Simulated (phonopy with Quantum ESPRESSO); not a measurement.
# TiAl₃: zone-centre modes as displacements

TiAl₃, cubic, space group Pm3̄m (No. 221). The arrows show how the atoms move in two of the vibrations at the zone centre; half a period later all arrows turn round. Modes computed with LDA in Quantum ESPRESSO and phonopy by finite displacements in a 1 × 1 × 1 supercell.

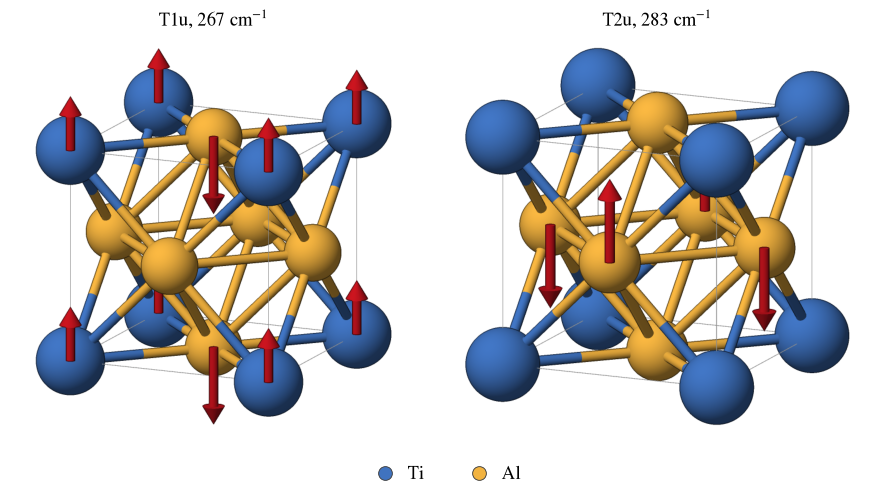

- The T1u mode at 267 cm⁻¹ is threefold, so the motion can also point elsewhere; in it Al has 54 % of the kinetic energy.
- The T2u mode at 283 cm⁻¹ is threefold, so the motion can also point elsewhere; in it only Al atoms move.

The run says nothing on whether this crystal structure is the stable one.

Measured cost: 89 s on 2 threads of Arm Neoverse V2, shared host (Quantum ESPRESSO, forces on displaced supercells, LDA, TiAl3, 4 atoms, k-mesh 10×10×10, supercell 1×1×1).

[This study's Quantum ESPRESSO runs used version 7.5.]
